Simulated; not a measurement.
# MgO (Periclase) (100): surface energy and levels, part 2 of 2

The task, for MgO (Periclase): compute energy, relaxation and work function or band edges of the (100) face.

DFT LDA, scalar-relativistic, plane waves, PAW. The steps go on from the part before.

### Step 5. All atoms of the slab relaxed

The COD entry's cell or inner coordinates are ideal or old and differ from later refinements, so a difference from it is no clean test against experiment.

Contents of input.yaml:

```yaml
crystal:
  lattice:
    - [2.9410067947, 0.0, 0.0]
    - [0.0, 2.9410067947, 0.0]
    - [0.0, 0.0, 27.4776350882]
  atoms:
    - { symbol: Mg, position: [0.5, 0.5, 0.272949254] }
    - { symbol: O, position: [0.0, 0.0, 0.272949254] }
    - { symbol: Mg, position: [0.0, 0.0, 0.348632836] }
    - { symbol: O, position: [0.5, 0.5, 0.348632836] }
    - { symbol: Mg, position: [0.5, 0.5, 0.424316418] }
    - { symbol: O, position: [0.0, 0.0, 0.424316418] }
    - { symbol: Mg, position: [0.0, 0.0, 0.5] }
    - { symbol: O, position: [0.5, 0.5, 0.5] }
    - { symbol: Mg, position: [0.5, 0.5, 0.575683582] }
    - { symbol: O, position: [0.0, 0.0, 0.575683582] }
    - { symbol: Mg, position: [0.0, 0.0, 0.651367164] }
    - { symbol: O, position: [0.5, 0.5, 0.651367164] }
    - { symbol: Mg, position: [0.5, 0.5, 0.727050746] }
    - { symbol: O, position: [0.0, 0.0, 0.727050746] }
basis:
  ecutwfc: 420
kpoints:
  mp_grid: { grid: [9, 9, 1] }
hamiltonian:
  xc: lda
scf:
  occupations: { method: gaussian, width: 0.05 }
output:
  forces: true
  eigenvalues: true
  write_density: true
  write_potential: true
  elf: true
  volumetric_format: npy
relax:
  adjacent_minimum: "off"
  f_tol: 0.02
  max_steps: 60
efield:
  axis: 3
  dipole_correction: true
```

Launch:

```bash
$ dft run input.yaml --threads 1 --pin off --max-ram 2560MiB --backend cpu --events-out ev --progress --plain --runs-dir out
```

Log:

```text
Warning: RAYON_NUM_THREADS=1 ignored (pool sized by the plan → 1); use --threads N
Engine: dft, aarch64-unknown-linux-gnu
Pseudopotentials: kind: paw
Pseudopotential: Mg, paw, valence charge 10, recommended cutoff 420 eV (normal), Mg.paw
Pseudopotential: O, paw, valence charge 6, recommended cutoff 420 eV (normal), O.paw
Functional definition: SPW92
  exchange = slater_x
  correlation = pw_c
Crystal: 14 atoms, lattice volume = 237.668 Å³
Basis set: ecut = 420 eV, 4543 PW (Γ)
Bands: 70, of which v1, the nominal top of the filled ones, is band 56 counted from 1 (55 counted from 0)
Symmetry: 8 space group operations
k-points: 15 of 81
Non-local potential: Mg, projectors of the file, l = 0: 3, l = 1: 2, l = 2: 1
Non-local potential: O, projectors of the file, l = 0: 2, l = 1: 2, l = 2: 1
PAW form: soft (Blöchl's): semilocal exchange-correlation on the pseudo side does not see the compensation charge
PAW frozen core: Mg, regenerated for the run's functional, and the local potential with it (the file was generated under x = pbe(κ = 0.804, μ = 0.2195149727645171), c = pbe(β = 0.06672455060314922))
PAW frozen core: O, regenerated for the run's functional, and the local potential with it (the file was generated under x = pbe(κ = 0.804, μ = 0.2195149727645171), c = pbe(β = 0.06672455060314922))
PAW one-centre angular grid: Mg, 110 points (default); XC on 64 Gauss nodes
PAW one-centre angular grid: O, 110 points (default); XC on 64 Gauss nodes
Initial density: superposition of atomic densities (neutral atoms: chi_scale 0, normalization atom), corrected by the library's trained network
Initial wavefunctions: pseudopotential atomic-orbital guess
Functional: x = slater, c = lda
SCF iter   1: F=—  HF=-17219.314856 eV  |F-HF|=—  |Δ(HF+E_count)|=         —  Δρ=1.30e-2  dr2=3.33e-1  ethr=1.77e-3  p=0.000 e·Å  D=3.17e-14 V/Å  ΔV_dip=-0.00 eV  dr2_dipole=6.81e-10  V_vac-E_F(+/−)=3.67/3.67 eV  ⟨swp⟩=9.7  Hψ=4993  notcnv=0  defer=37
efield: sawtooth ramp at fractional position 0.9500 (placed from the atoms, in the widest stretch of the axis that holds none; the zero of the levels goes with the place), width 0.1000; the density the first Hamiltonian is built on has a dipole p = 0.000 e·Å; the dipole correction subtracts the counter field D = 3.17e-14 V/Å, which shifts the + side's vacuum level by -0.00 eV against the − side's; the planar-averaged density in the ramp window peaks in size at 6.5e-5 e/Å³
preconditioner: auto → Resta (q_TF=auto, 2.407 Å⁻¹)  ε∞=2.6  [insulator: Δε(μ)=3.578 eV  Ē_g=14.286 eV  σ=0.050 eV  W_gap=1.00  n_scr=56 (ndim 8)  ℏωp=18.0 eV  f_vac=0.445  D(μ)=0.00/eV (n_scr^D=0)  ε∞_Penn≈2.6  vacuum switching on, ρ_ref=1.5e-2 e/Å³]
SCF iter   2: F=—  HF=-17219.199108 eV  |F-HF|=—  |Δ(HF+E_count)|=   1.16e-1  Δρ=4.08e-3  dr2=1.91e-2  ethr=2.98e-4  p=-0.000 e·Å  D=-4.28e-6 V/Å  ΔV_dip=0.00 eV  dr2_dipole=5.32e-11  V_vac-E_F(+/−)=3.67/3.67 eV  ⟨swp⟩=2.9  Hψ=1774  notcnv=0  defer=93
SCF iter   3: F=—  HF=-17219.191317 eV  |F-HF|=—  |Δ(HF+E_count)|=   7.79e-3  Δρ=1.49e-3  dr2=4.55e-3  ethr=1.70e-5  p=-0.000 e·Å  D=-2.90e-6 V/Å  ΔV_dip=0.00 eV  dr2_dipole=4.24e-11  V_vac-E_F(+/−)=3.51/3.51 eV  ⟨swp⟩=3.3  Hψ=2164  notcnv=0  defer=93
SCF iter   4: F=—  HF=-17219.189957 eV  |F-HF|=—  |Δ(HF+E_count)|=   1.36e-3  Δρ=5.18e-4  dr2=3.76e-4  ethr=4.06e-6  p=-0.000 e·Å  D=-5.66e-8 V/Å  ΔV_dip=0.00 eV  dr2_dipole=2.18e-13  V_vac-E_F(+/−)=3.43/3.43 eV  ⟨swp⟩=2.8  Hψ=1930  notcnv=0  defer=93
SCF iter   5: F=—  HF=-17219.189884 eV  |F-HF|=—  |Δ(HF+E_count)|=   7.29e-5  Δρ=2.11e-4  dr2=7.74e-5  ethr=3.36e-7  p=-0.000 e·Å  D=-4.18e-10 V/Å  ΔV_dip=0.00 eV  dr2_dipole=4.51e-14  V_vac-E_F(+/−)=3.41/3.41 eV  ⟨swp⟩=2.1  Hψ=1379  notcnv=0  defer=93
iter 6 did not close the SCF: its close was put off until two iterations running show no level that it waits for move by more than its bar (scf_convergence_deferred on its scf_iter line)
SCF iter   6: F=-17219.189867 eV  HF=-17219.189867 eV  |F-HF|=1.28e-7  |Δ(HF+E_count)|=   1.71e-5  Δρ=3.67e-5  dr2=2.29e-6  ethr=8.93e-9  p=0.000 e·Å  D=1.37e-7 V/Å  ΔV_dip=-0.00 eV  dr2_dipole=3.40e-13  V_vac-E_F(+/−)=3.40/3.40 eV  ⟨swp⟩=30.7  Hψ=11273  notcnv=0
iter 7 did not close the SCF: its close was put off until two iterations running show no level that it waits for move by more than its bar (scf_convergence_deferred on its scf_iter line)
SCF iter   7: F=-17219.189867 eV  HF=-17219.189867 eV  |F-HF|=3.86e-7  |Δ(HF+E_count)|=   5.38e-7  Δρ=1.69e-5  dr2=5.88e-7  ethr=2.05e-9  p=-0.000 e·Å  D=-8.94e-8 V/Å  ΔV_dip=0.00 eV  dr2_dipole=2.50e-14  V_vac-E_F(+/−)=3.40/3.40 eV  ⟨swp⟩=21.4  Hψ=8707  notcnv=0
iter 8 did not close the SCF: its close was put off until two iterations running show no level that it waits for move by more than its bar (scf_convergence_deferred on its scf_iter line)
SCF iter   8: F=-17219.189867 eV  HF=-17219.189867 eV  |F-HF|=3.61e-8  |Δ(HF+E_count)|=   7.32e-8  Δρ=5.49e-6  dr2=6.19e-8  ethr=5.25e-10  p=-0.000 e·Å  D=-3.63e-8 V/Å  ΔV_dip=0.00 eV  dr2_dipole=6.30e-15  V_vac-E_F(+/−)=3.40/3.40 eV  ⟨swp⟩=11.3  Hψ=7995  notcnv=0
SCF iter   9: F=-17219.189867 eV  HF=-17219.189867 eV  |F-HF|=5.71e-10  |Δ(HF+E_count)|=   7.03e-9  Δρ=1.07e-6  dr2=2.42e-9  ethr=5.53e-11  p=-0.000 e·Å  D=-1.26e-8 V/Å  ΔV_dip=0.00 eV  dr2_dipole=6.65e-16  V_vac-E_F(+/−)=3.40/3.40 eV  ⟨swp⟩=8.3  Hψ=6745  notcnv=0
SCF 1 converged in 9 iterations: F = -17219.189867 eV  dr2 = 2.42e-9
relax step   1: F+E_penalty+E_count = -17219.18986723 eV  Δ(F+E_penalty+E_count) = +0.000e0 eV  max|allowed force component| = 3.980e-1 eV/Å  Δτ_max = 0.0000 Å  (9 SCF iters, dr2 threshold 1.00e-5 eV, accepted)
[... 14 lines left out ...]
relax step   2: F+E_penalty+E_count = -17219.20478258 eV  Δ(F+E_penalty+E_count) = -1.492e-2 eV  max|allowed force component| = 8.485e-2 eV/Å  Δτ_max = 0.0174 Å  (6 SCF iters, dr2 threshold 9.90e-6 eV, accepted)
[... 9 lines left out ...]
relax step   3: F+E_penalty+E_count = -17219.20571870 eV  Δ(F+E_penalty+E_count) = -9.361e-4 eV  max|allowed force component| = 1.577e-2 eV/Å  Δτ_max = 0.0038 Å  (5 SCF iters, dr2 threshold 4.50e-7 eV, accepted)
[... 6 lines left out ...]
relax step   4: F+E_penalty+E_count = -17219.20571873 eV  Δ(F+E_penalty+E_count) = -2.838e-8 eV  max|allowed force component| = 1.580e-2 eV/Å  Δτ_max = 0.0000 Å  (2 SCF iters, accepted)
WARN: The output density's exchange-correlation potential varies sharply where the density is thin. Do not read a vacuum level from v_tot or v_xc, or from such a field of the output density. On a cell that repeats whose density bears no net charge and no dipole along the vacuum's axis use v_es (v_loc + v_h of the components); under efield.dipole_correction with no amplitude use v_es + v_field, which holds any external_charges[].barrier, or the levels of the report's work_function block, which leave it out; under a non-zero efield.amplitude the vacuum is tilted and has no level; on a cell that repeats and bears such a dipole with no correction it is tilted too, and efield.dipole_correction with no amplitude gives each side of its ramp a level where efield: is served; in a cell that repeats whose density bears a net charge (total_charge, or a fill off its count) it is curved and has none; of a slab under crystal.periodic whose density bears no net charge use v_es, which has a level on each side, short of where the two are joined; of another it falls or rises all the way out and has none; of a slab beside external_charges read slab_vacuum_level instead, which it has where they leave it neutral. The grid or the basis barely resolves most such structure, and the values can differ between equally converged runs; as a rule a tighter scf.convergence.dr2_threshold does not remove it. Where the density itself ripples (under the LDA too) a higher basis.ecutwfc lessens it. The files hold the spikes' plane waves up to the density's cutoff. Files: v_tot_of_output_density and the like, and their columns of v_z.tsv (output.write_potential); v_xc_of_output_density and the like, and their columns of v_comp_z.tsv (output.write_potential_components). Measured: with its Gaussian average of σ = 0.25 Å subtracted twice, the exchange-correlation potential is over 0.1 eV at 46 of the grid points where the equally averaged density (valence and model cores) is under 1e-3 e/Å³, and 0.174 eV at the most among them, at an averaged density of 3.6e-5 e/Å³. The input density's (outcome.potential() and, of a run that writes arrays, v_tot and v_xc) is over 0.1 eV, so measured, at 46 points of its own thin density, 0.174 eV at the most. See output.write_potential in the manual, Limitations
SCF converged after 2 iterations
Free energy (F): -17219.205719 eV
Harris-Foulkes:  -17219.205719 eV  (|F-HF|=2.15e-9)
Internal energy: -17219.205719 eV  (E = F + TS)
E sigma→0 (E₀):  -17219.205719 eV
Fermi energy:    3.693483 eV
Dipole field:    D = 0.000000 V/Å  (p = 0.000000 e·Å, saw-weighted, corrected)
Work function:   Φ+ = 3.5867 eV   Φ− = 3.5866 eV
Levels:          The Fermi level and band energies are counted from a zero that moves with the ramp; work functions are not
--- Per-component energies (eV) ---
  E_band       = -2733.714199
  E_kinetic    = 1784.413314
  E_local      = -146319.525456  (includes V_loc(G=0)·N_el)
  E_nonlocal   = 1019.230551
  E_hartree    = 71084.472248
  E_xc         = -725.544684
  E_vxc        = -936.441631  (∫ρ·V_xc dr)
  E_paw        = -2925.987033  (= ΣΔE_a)
  E_vpaw       = -450.369319  (= ΣTr[D̂ρ^β])
  E_aug_tail   = 0.018356  (compensation charges beyond the density's cutoff)
  E_efield     = 0.000000  (sawtooth field / dipole correction)
  E_vefield    = 0.000000  (∫n·V_field dr)
  E_ewald      = 58861.985179
  E_core_change = 1.731806  (= ΣΔE_core)
  E_smearing   = -0.000000  (= −TS)
  E_closure    = -0.000000  (closes the sum)
  Σ components = -17219.205719   (vs F -17219.205719, Δ=0.00e0)
--- Forces (eV/Å), atoms counted from 1 ---
  atom   1  Mg     0.00000000     0.00000000     0.00475139
  atom   2  O     -0.00000000     0.00000000    -0.00537261
  atom   3  Mg     0.00000000     0.00000000     0.01580251
  atom   4  O     -0.00000000     0.00000000    -0.01523783
  atom   5  Mg    -0.00000000     0.00000000     0.00041588
  atom   6  O      0.00000000     0.00000000    -0.00040957
  atom   7  Mg    -0.00000000     0.00000000     0.00000009
  atom   8  O     -0.00000000     0.00000000    -0.00000014
  atom   9  Mg     0.00000000     0.00000000    -0.00041576
  atom  10  O     -0.00000000     0.00000000     0.00040933
  atom  11  Mg     0.00000000     0.00000000    -0.01580238
  atom  12  O      0.00000000     0.00000000     0.01523764
  atom  13  Mg    -0.00000000     0.00000000    -0.00475134
  atom  14  O      0.00000000     0.00000000     0.00537238
  max |Σ_I F_I| component: 4.29e-7 eV/Å
--- Band table (eV; the first three rows and the last of 15) ---
  k-point 0: bands = ["-69.9383", "-69.9383", "-69.5466", "-69.5422", "-69.5408", "-69.5340", "-69.5320", "-37.4442", "-37.4442", "-37.3187", "-37.3187", "-37.3187", "-37.3187", "-37.0242", "-37.0060", "-36.9861", "-36.9742", "-36.9742", "-36.9673", "-36.9673", "-36.9618", "-36.9616", "-36.9616", "-36.9493", "-36.9493", "-36.9469", "-36.9434", "-36.9434", "-15.3209", "-15.0990", "-14.7524", "-14.3432", "-13.9875", "-13.7495", "-13.6663", "-2.3390", "-1.9635", "-1.3503", "-0.5762", "0.1976", "0.4450", "0.4450", "0.6063", "0.6063", "0.8703", "0.8703", "0.9050", "1.1965", "1.1965", "1.4864", "1.4864", "1.5192", "1.6880", "1.6880", "1.7844", "1.7844", "5.6021", "5.6505", "7.1884", "7.5886", "7.8184", "8.7730", "8.9299", "10.1284", "10.3119", "10.9069", "11.3317", "11.3494", "11.6444", "11.9914"]
[... 3 lines left out ...]
--- Relaxed structure (4 steps of the walk, 4 accepted, 0 SCFs on fresh bases) ---
  F+E_penalty+E_count = -17219.20571873 eV   max|allowed force component| = 1.580e-2 eV/Å
  atoms:
    - { symbol: Mg, position: [0.5, 0.5, 0.2736366963438708] }
    - { symbol: O, position: [3.071455094580122e-35, 0.0, 0.27217773118992883] }
    - { symbol: Mg, position: [3.1737760257499533e-35, 0.0, 0.34848532547968275] }
    - { symbol: O, position: [0.5, 0.5, 0.3487767394916874] }
    - { symbol: Mg, position: [0.5, 0.5, 0.42434520194630876] }
    - { symbol: O, position: [8.715550744287439e-36, 0.0, 0.42429912971688205] }
    - { symbol: Mg, position: [-2.2839493564694545e-36, 0.0, 0.5000000001457005] }
    - { symbol: O, position: [0.5, 0.5, 0.500000000098525] }
    - { symbol: Mg, position: [0.5, 0.5, 0.5756547983518436] }
    - { symbol: O, position: [-1.5074065752698398e-35, 0.0, 0.5757008701449234] }
    - { symbol: Mg, position: [-3.0166403100248555e-35, 0.0, 0.651514674670552] }
    - { symbol: O, position: [0.5, 0.5, 0.6512232602772151] }
    - { symbol: Mg, position: [0.5, 0.5, 0.726363303747593] }
    - { symbol: O, position: [-2.7096775165153607e-35, 0.0, 0.7278222683952865] }
```

Wall time 4 min (1 thread of Arm Neoverse N1, shared host); peak memory 0.48 GiB.

Relaxation path:

| step | E - E(step 1) (eV/cell) | largest force component (eV/Å) |
| --- | --- | --- |
| 1 | 0.0000 | 0.3980 |
| 2 | -0.0149 | 0.0849 |
| 3 | -0.0159 | 0.0158 |
| 4 | -0.0159 | 0.0158 |

Step 1 is the start.

Read from this run: gap on the mesh 3.82 eV; ionisation potential 5.50 eV; electron affinity 1.68 eV.

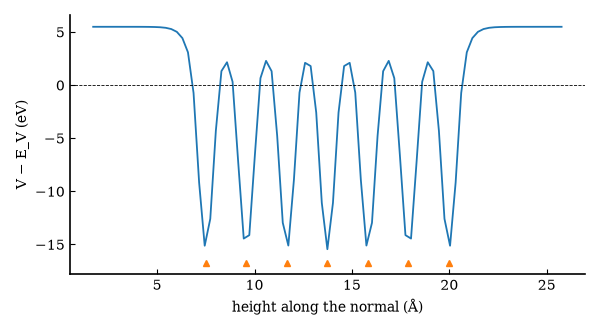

Plane-averaged electrostatic potential energy of an electron across the slab, counted from the valence-band top; triangles mark the atomic planes. The flat parts are the vacuum levels.

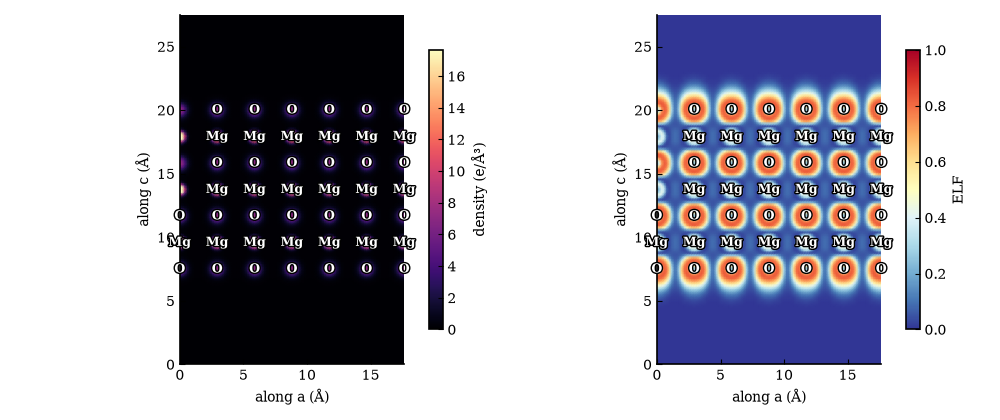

Density (left) and ELF (right) in a lattice plane of the grid's cell (edges 2.94 and 27.48 Å, at 0.000 of the third edge), which holds O and Mg. Only atoms in the plane are labelled; the density scale stops at 17.66 e/Å³. Both are smooth fields of the valence electrons: close to the nuclei they are not physical.

Maxima of ELF outside the ion cores: 0.84 in the shell around O, 0.6 Å from O.

### Step 6. Surface energy and levels of (100)

γ = (E_slab − N E_bulk) / (2A); here N = 14 and A = 8.65 Å².

|  | as cut | relaxed |
| --- | --- | --- |
| surface energy, mean of both faces | 1.17 J/m² | 1.16 J/m² |
| gap of the slab on the mesh | 3.53 eV | 3.82 eV |
| bulk valence top under the vacuum level | 5.12 eV | 5.48 eV |
| bulk conduction bottom under the vacuum level | 0.09 eV | 0.44 eV |
| dipole along +c (e·Å/cell) | 0.000 | 0.000 |

The bulk's band edges are placed through the mean potential in the slab's middle.

Spacings of the planes, from the bottom up:

| plane | atoms | spacing to the next, as cut (Å) | relaxed (Å) | change (%) | rumpling (Å) |
| --- | --- | --- | --- | --- | --- |
| 1 | MgO | 2.080 | 2.081 | +0.1 | 0.040 |
| 2 | MgO | 2.080 | 2.080 | 0.0 | 0.008 |
| 3 | MgO | 2.080 | 2.079 | 0.0 | 0.001 |
| 4 | MgO | 2.080 | 2.079 | 0.0 | 0.000 |
| 5 | MgO | 2.080 | 2.080 | 0.0 | 0.001 |
| 6 | MgO | 2.080 | 2.081 | +0.1 | 0.008 |
| 7 | MgO |  |  |  | 0.040 |

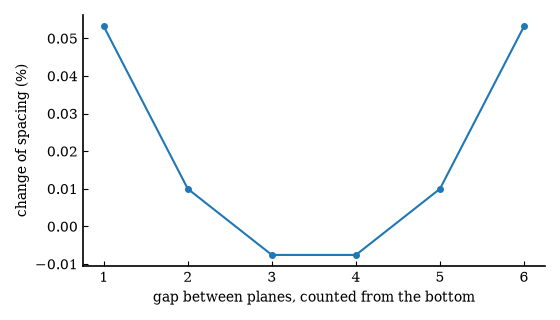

Change of each interlayer spacing on relaxation.

### Step 7. What came out

What follows sums up all 2 parts.

| quantity | value |
| --- | --- |
| surface energy, (100), cut with MgO on top | 1.16 J/m² |
| bulk valence top under the vacuum level, (100), cut with MgO on top | 5.48 eV |

In words: On (100) the top spacing stays within 0.3 %, and relaxation gains 0.015 J/m² a face.
